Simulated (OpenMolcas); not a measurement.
# Run report: Ni²⁺, multiconfigurational calculation

System: Ni²⁺, among 6 point charges of −1 e at 2.11 Å, octahedron (Oh), whose field is part of the energies.
Method: state-averaged CASSCF, active space 8 electrons in the shell 3d, basis ANO-RCC-VDZP, DKH2 scalar Hamiltonian, spin-orbit coupling by RASSI with atomic mean-field integrals (OpenMolcas).

The input:
```
&GATEWAY
Coord
1

Ni 0.0 0.0 0.0
Basis=ANO-RCC-VDZP
Group=XYZ
NoMove
AngMom=0.0 0.0 0.0
AMFI
XField
3 Angstrom 0
2.110000 0.000000 0.000000 -1.000000
0.000000 2.110000 0.000000 -1.000000
0.000000 0.000000 2.110000 -1.000000
&SEWARD
&RASSCF
FileOrb=start.orb
Symmetry=1
Spin=3
nActEl=8 0 0
Inactive=3 6
Ras2=5 0
CIRoot=10 10 1
SDav=10
CIMx=300
Iter=120 100
PrWF=0.3
OrbListing=Nothing
MaxOrb=0
>>> COPY $Project.JobIph JOB001
&RASSCF
FileOrb=start.orb
Symmetry=1
Spin=1
nActEl=8 0 0
Inactive=3 6
Ras2=5 0
CIRoot=15 15 1
SDav=15
CIMx=300
Iter=120 100
PrWF=0.3
OrbListing=Nothing
MaxOrb=0
>>> COPY $Project.JobIph JOB002
&RASSI
NrOfJobIphs=2 10 15
1 2 3 4 5 6 7 8 9 10
1 2 3 4 5 6 7 8 9 10 11 12 13 14 15
IphNames
JOB001
JOB002
EJob
SpinOrbit
DIPRint=1.0
SOCoupling=1000.0
Subsets=2
Property=9
'ANGMOM' 1 'ANGMOM' 2 'ANGMOM' 3 'MLTPL  1' 1 'MLTPL  1' 2 'MLTPL  1' 3
'AMFI' 1 'AMFI' 2 'AMFI' 3
SOProperty=3
'ANGMOM' 1 'ANGMOM' 2 'ANGMOM' 3
```

The file start.orb holds starting orbitals from an earlier step. A driver script formed the levels outside the program, from RASSI's spin-orbit matrix and the active-space energies, averaged over the components of each term or state.

Run as:
```bash
OMP_NUM_THREADS=1 MOLCAS_MEM=1689 MOLCAS_PROJECT=a pymolcas a.inp > a.log  # once for each step of the input, in one work folder
```

Output (extracts):
```
--- SEWARD ---
Basis set label: NI.ANO-RCC...5S4P2D1F.

      Electronic valence basis set:
      ------------------
      Associated Effective Charge  28.000000 au
      Associated Actual Charge     28.000000 au
      Nuclear Model: Point charge

      Shell  nPrim  nBasis  Cartesian Spherical Contaminant
         s      21       5        X
         p      15       4        X
         d      10       2                 X
         f       6       1                 X
                  Relativistic Douglas-Kroll-Hess integrals:
                    - DKH order of Hamiltonian: 2
                    - DKH order of Properties : 0
                  Atomic mean-field integrals
--- RASSCF ---
Wave function specifications:
      -----------------------------

      Number of closed shell electrons          18
      Number of electrons in active shells       8
      Max number of holes in RAS1 space          0
      Max nr of electrons in RAS3 space          0
      Number of inactive orbitals                9
      Number of active orbitals                  5
      Number of secondary orbitals              20
      Spin quantum number                      1.0
      State symmetry                             1
Orbital specifications:
      -----------------------

      Symmetry species                           1   2
                                                ag  au
      Frozen orbitals                            0   0
      Inactive orbitals                          3   6
      Active orbitals                            5   0
      RAS1 orbitals                              0   0
      RAS2 orbitals                              5   0
      RAS3 orbitals                              0   0
      Secondary orbitals                         7  13
      Deleted orbitals                           0   0
      Number of basis functions                 15  19
      Number of CSFs                            10
      Number of root(s) required                10
      Iter CI   SX   CI       RASSCF       Energy    max ROT     max BLB   max BLB  Level Ln srch  Step   QN
          iter iter root      energy       change     param      element    value   shift minimum  type update
 Nr of preliminary CI iterations:   1
      Total energies have been shifted. Add                -1000.00 au
        1   1    5    0  -521.08672949    0.00E+00  -8.93E-02    8  15 1  3.23E-01*  0.00   0.00    SX    NO
        2   1    6    0  -521.10820943   -2.15E-02*  6.96E-02    6  12 2  2.89E-01*  0.11   0.00    SX    NO
        3   1    5    0  -521.12026021   -1.21E-02* -6.32E-02    5  11 2 -2.37E-01*  0.00   0.00    SX    NO
        4   1    5    0  -521.12655140   -6.29E-03* -5.91E-02    6  12 2  2.21E-01*  0.08   0.00    SX    NO
        5   1    5    0  -521.13184399   -5.29E-03*  2.50E-02    6  12 2 -2.05E-01*  0.00   0.52    LS   YES
        6   1    5    0  -521.16446185   -3.26E-02* -3.58E-03    6  12 2 -2.29E-02*  0.00   1.13    QN   YES
        7   1    4    0  -521.16489368   -4.32E-04*  2.79E-04    4  11 1 -1.62E-03*  0.00   0.94    QN   YES
        8   1    4    0  -521.16489574   -2.06E-06*  1.39E-05    4  10 2 -5.78E-05   0.00   1.00    QN   YES
        9   1    3    0  -521.16489575   -4.76E-09  -5.36E-06    8  15 1  1.46E-05   0.00   1.31    QN   YES
      Convergence after  9 iterations
       10   1    3    0  -521.16489575   -3.23E-10  -5.36E-06    4  10 2  1.26E-06   0.00   1.31    QN   YES
      Natural orbitals and occupation numbers for root  1
      sym 1:   2.000000   2.000000   1.000000   2.000000   1.000000
      Natural orbitals and occupation numbers for root  2
      sym 1:   1.780835   1.219165   1.219165   2.000000   1.780835
      Natural orbitals and occupation numbers for root  3
      sym 1:   1.296910   1.703090   1.296910   2.000000   1.703090
::    RASSCF root number  1 Total energy:  -1521.20123570
::    RASSCF root number  2 Total energy:  -1521.19304114
::    RASSCF root number  3 Total energy:  -1521.19304114
::    RASSCF root number  4 Total energy:  -1521.19304114
::    RASSCF root number  5 Total energy:  -1521.18654326
::    RASSCF root number  6 Total energy:  -1521.18654326
::    RASSCF root number  7 Total energy:  -1521.18654326
::    RASSCF root number  8 Total energy:  -1521.10298953
::    RASSCF root number  9 Total energy:  -1521.10298953
::    RASSCF root number 10 Total energy:  -1521.10298953
--- RASSCF ---
Wave function specifications:
      -----------------------------

      Number of closed shell electrons          18
      Number of electrons in active shells       8
      Max number of holes in RAS1 space          0
      Max nr of electrons in RAS3 space          0
      Number of inactive orbitals                9
      Number of active orbitals                  5
      Number of secondary orbitals              20
      Spin quantum number                      0.0
      State symmetry                             1
Orbital specifications:
      -----------------------

      Symmetry species                           1   2
                                                ag  au
      Frozen orbitals                            0   0
      Inactive orbitals                          3   6
      Active orbitals                            5   0
      RAS1 orbitals                              0   0
      RAS2 orbitals                              5   0
      RAS3 orbitals                              0   0
      Secondary orbitals                         7  13
      Deleted orbitals                           0   0
      Number of basis functions                 15  19
      Number of CSFs                            15
      Number of root(s) required                15
      Iter CI   SX   CI       RASSCF       Energy    max ROT     max BLB   max BLB  Level Ln srch  Step   QN
          iter iter root      energy       change     param      element    value   shift minimum  type update
 Nr of preliminary CI iterations:   1
      Total energies have been shifted. Add                -1000.00 au
        1   1    3    0  -521.08012910    0.00E+00   3.55E-03    7  14 1 -1.14E-02*  0.00   0.00    SX    NO
        2   1    5    0  -521.08017324   -4.41E-05* -2.86E-03    4  12 2 -1.18E-02*  0.00   0.00    SX    NO
        3   1    5    0  -521.08017037    2.88E-06*  3.05E-03    4  12 2  1.03E-02*  0.00   0.00    SX    NO
        4   1    5    0  -521.08016554    4.83E-06*  3.11E-03    4  12 2 -1.08E-02*  0.00   0.00    SX    NO
        5   1    5    0  -521.08016102    4.52E-06*  2.21E-03    4  12 2  1.11E-02*  0.00   0.49    SX   YES
        6   1    5    0  -521.08024553   -8.45E-05*  6.32E-04    4  12 2 -4.46E-03*  0.00   0.71    QN   YES
        7   1    3    0  -521.08026198   -1.64E-05*  3.15E-06    7  14 1  1.99E-05   0.00   1.00    QN   YES
        8   1    2    0  -521.08026198   -3.69E-10   2.34E-08    4  12 2  2.76E-07   0.00   1.00    QN   YES
      Convergence after  8 iterations
        9   1    2    0  -521.08026198    4.55E-13   2.34E-08    4  12 2  4.03E-08   0.00   1.00    QN   YES
      Natural orbitals and occupation numbers for root  1
      sym 1:   1.652203   1.968831   1.274849   1.829268   1.274849
      Natural orbitals and occupation numbers for root  2
      sym 1:   1.981332   1.664704   1.274849   1.804267   1.274849
      Natural orbitals and occupation numbers for root  3
      sym 1:   1.999980   1.443323   1.440641   1.556256   1.559799
::    RASSCF root number  1 Total energy:  -1521.12247225
::    RASSCF root number  2 Total energy:  -1521.12247225
::    RASSCF root number  3 Total energy:  -1521.11734837
::    RASSCF root number  4 Total energy:  -1521.11734837
::    RASSCF root number  5 Total energy:  -1521.11734837
::    RASSCF root number  6 Total energy:  -1521.08072918
::    RASSCF root number  7 Total energy:  -1521.07912551
::    RASSCF root number  8 Total energy:  -1521.07912551
::    RASSCF root number  9 Total energy:  -1521.07912551
::    RASSCF root number 10 Total energy:  -1521.07686897
::    RASSCF root number 11 Total energy:  -1521.07686897
::    RASSCF root number 12 Total energy:  -1521.07469057
::    RASSCF root number 13 Total energy:  -1521.07469057
::    RASSCF root number 14 Total energy:  -1521.07469057
::    RASSCF root number 15 Total energy:  -1520.91102469
--- RASSI ---
SPIN-FREE ENERGIES:
  (Shifted by EMIN (a.u.) =      -1521.2012357039)

 SF State       Relative EMIN(au)   Rel lowest level(eV)    D:o, cm**(-1)      L_eff

     1             0.0000000000        0.0000000000              0.0000         3.0
     2             0.0081945659        0.2229854977           1798.4993         3.0
     3             0.0081945659        0.2229854977           1798.4993         3.0
     4             0.0081945659        0.2229854977           1798.4993         3.0
     5             0.0146924428        0.3998017370           3224.6185         3.0
     6             0.0146924428        0.3998017370           3224.6185         3.0
     7             0.0146924428        0.3998017370           3224.6185         3.0
    11             0.0787634494        2.1432626437          17286.5790         2.1
    12             0.0787634494        2.1432626437          17286.5790         2.1
    13             0.0838873331        2.2826906217          18411.1415         2.0
    14             0.0838873331        2.2826906217          18411.1415         2.0
    15             0.0838873331        2.2826906217          18411.1415         2.0
    10             0.0982461772        2.6734146749          21562.5435         1.0
     8             0.0982461772        2.6734146749          21562.5435         1.0
     9             0.0982461772        2.6734146749          21562.5435         1.0
    16             0.1205065270        3.2791496521          26448.1256         4.0
    17             0.1221101950        3.3227876804          26800.0900         4.0
    18             0.1221101950        3.3227876804          26800.0900         4.0
    19             0.1221101950        3.3227876804          26800.0900         4.0
    20             0.1243667353        3.3841912702          27295.3434         4.0
    21             0.1243667353        3.3841912702          27295.3434         4.0
    22             0.1265451314        3.4434684481          27773.4461         4.0
    23             0.1265451314        3.4434684481          27773.4461         4.0
    24             0.1265451314        3.4434684481          27773.4461         4.0
    25             0.2902110180        7.8970441043          63693.9562         0.0
     Dipole printing threshold changed to   1.00000000E+00
Eigenvalues of complex Hamiltonian:
   -----------------------------------
  (Shifted by EMIN (a.u.) =      -1521.2012357039)

 SO State       Relative EMIN(au)   Rel lowest level(eV)    D:o, cm**(-1)     J-value

     1            -0.0019838978        0.0000000000              0.0000         3.2
     2            -0.0019838978        0.0000000000              0.0000         2.9
     3            -0.0019838978        0.0000000000              0.0000         2.9
     4             0.0049969100        0.1899574557           1532.1102         2.9
     5             0.0049969100        0.1899574557           1532.1102         3.3
     6             0.0059022036        0.2145917493           1730.7992         3.5
     7             0.0059022036        0.2145917493           1730.7992         3.4
     8             0.0059022036        0.2145917493           1730.7992         2.1
     9             0.0096121132        0.3155435343           2545.0302         2.3
    10             0.0096121132        0.3155435343           2545.0302         2.3
    11             0.0096121132        0.3155435343           2545.0302         2.3
    12             0.0097500771        0.3192977217           2575.3098         2.4
    13             0.0099161297        0.3238162445           2611.7541         3.2
    14             0.0137778962        0.4289002626           3459.3139         2.4
    15             0.0137778962        0.4289002626           3459.3139         2.4
    16             0.0137778962        0.4289002626           3459.3139         2.8
    17             0.0179760105        0.5431367740           4380.6935         2.0
    18             0.0179760105        0.5431367740           4380.6935         2.0
    19             0.0179760105        0.5431367740           4380.6935         1.7
    20             0.0189612462        0.5699464028           4596.9278         2.0
    21             0.0189612462        0.5699464028           4596.9278         1.2
    22             0.0781540799        2.1806654621          17588.2531         1.2
    23             0.0781540799        2.1806654620          17588.2531         2.0
    24             0.0826907832        2.3041154478          18583.9444         1.0
    25             0.0826907832        2.3041154477          18583.9444         1.8
    26             0.0826907832        2.3041154477          18583.9444         1.8
    27             0.0976803881        2.7120033770          21873.7824         1.0
    28             0.0976803881        2.7120033770          21873.7824         2.0
    29             0.0981959454        2.7260324063          21986.9341         1.8
    30             0.0981959454        2.7260324063          21986.9341         1.0
    31             0.0981959454        2.7260324063          21986.9341         1.8
    32             0.0998120424        2.7700086469          22341.6264         0.6
    33             0.0998120424        2.7700086469          22341.6264         1.0
    34             0.0998120424        2.7700086469          22341.6264         0.6
    35             0.1010659369        2.8041288539          22616.8245         0.0
    36             0.1205964128        3.3355801770          26903.2685         3.2
    37             0.1221957275        3.3790997478          27254.2775         3.8
    38             0.1221957275        3.3790997478          27254.2775         3.8
    39             0.1221957275        3.3790997478          27254.2775         1.6
    40             0.1244707465        3.4410061665          27753.5864         3.5
    41             0.1244707465        3.4410061665          27753.5864         2.8
Weights of the five most important spin-orbit-free states for each spin-orbit state.

 SO State  Total energy (au)           Spin-free states, spin, and weights
 -------------------------------------------------------------------------------------------------------
    1        -0.001984       1 1.0  0.8418    4 1.0  0.0649    2 1.0  0.0554    3 1.0  0.0330    6 1.0  0.0019
    2        -0.001984       1 1.0  0.8418    2 1.0  0.0714    3 1.0  0.0516    4 1.0  0.0303    6 1.0  0.0018
    3        -0.001984       1 1.0  0.8418    3 1.0  0.0687    4 1.0  0.0581    2 1.0  0.0266    5 1.0  0.0020
    4         0.004997       4 1.0  0.5133    3 1.0  0.1850    2 1.0  0.1414    6 1.0  0.0755    7 1.0  0.0739
    5         0.004997       2 1.0  0.4184    3 1.0  0.3748    5 1.0  0.0963    4 1.0  0.0465    7 1.0  0.0323
    6         0.005902       4 1.0  0.3956    3 1.0  0.2781    2 1.0  0.1375    5 1.0  0.0904    7 1.0  0.0895
    7         0.005902       3 1.0  0.4146    2 1.0  0.3818    6 1.0  0.0921    7 1.0  0.0719    5 1.0  0.0241
    8         0.005902       4 1.0  0.4008    2 1.0  0.2919    3 1.0  0.1185    6 1.0  0.0877    5 1.0  0.0737
    9         0.009612       3 1.0  0.3609    4 1.0  0.2402    1 1.0  0.1513    2 1.0  0.1311    7 1.0  0.0432
   10         0.009612       2 1.0  0.3233    4 1.0  0.3120    1 1.0  0.1513    3 1.0  0.0969    5 1.0  0.0509
   11         0.009612       2 1.0  0.2778    3 1.0  0.2744    4 1.0  0.1800    1 1.0  0.1513    7 1.0  0.0500
   12         0.009750       2 1.0  0.3333    4 1.0  0.3333    3 1.0  0.3333    6 1.0  0.0000    7 1.0  0.0000
```

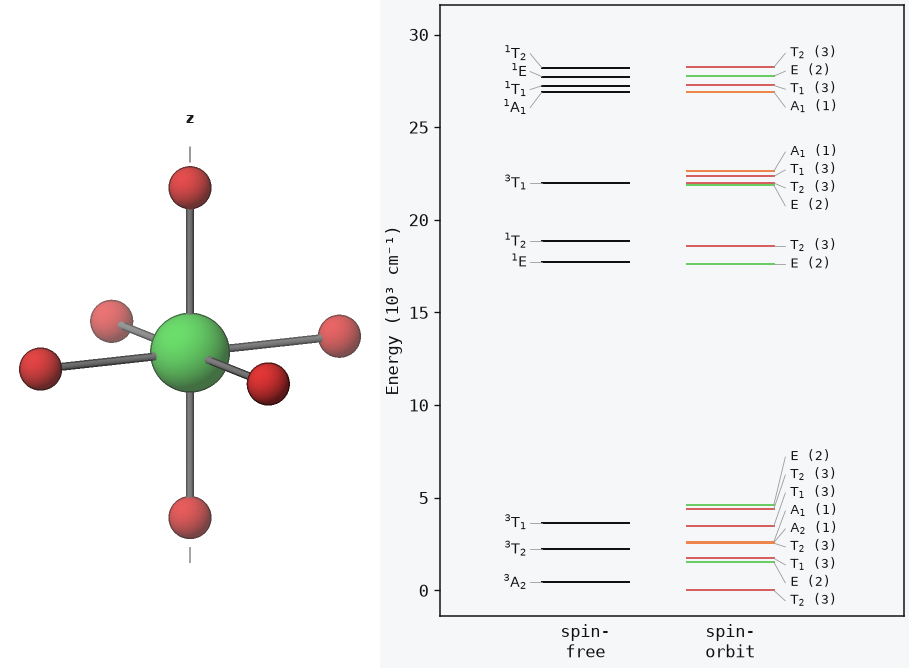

Fig. 1: Ni²⁺ (3d⁸) among 6 point charges of −1 e at 2.11 Å, arranged as: octahedron (Oh), with its levels. Labels give the representation in O, Td, D4 or D3 as the site allows (double group for half-integer spin) where it could be assigned and, in brackets, the degeneracy; spin-free states, where drawn, share the zero of the spin-orbit levels. The ground level is T₂, 3-fold degenerate, 100 % from states of spin multiplicity 3. The next level lies at 1,530 cm⁻¹ (E). The lowest spin-free state is ³A₂, from the free-ion F term; of the same spin there follow at 1,800 cm⁻¹ (³T₂), 3,220 cm⁻¹ (³T₁) and 21,600 cm⁻¹ (³T₁) above it. A ligand-field fit to the spin-free states gives |10Dq| = 1,710 cm⁻¹, B = 1,290 and C = 4,740 cm⁻¹ (rms misfit 50 cm⁻¹).

Key numbers:

| quantity | value |
| --- | --- |
| outcome | converged |
| energy of the lowest spin-free term | −1521.20124 hartree |
| energy of the lowest spin-orbit level | −1521.20322 hartree |
| largest spread among components of a term | 0.0 cm⁻¹ |
| hardware | 1 thread of Arm Neoverse V1, 24 GiB of memory available, shared host |
| wall time | 5.5 s |

Remarks:

Without dynamic correlation the splittings between terms come out too large, often by 20 to 50 %. To bear in mind: point charges lack covalency, field too small at true ligand charges.
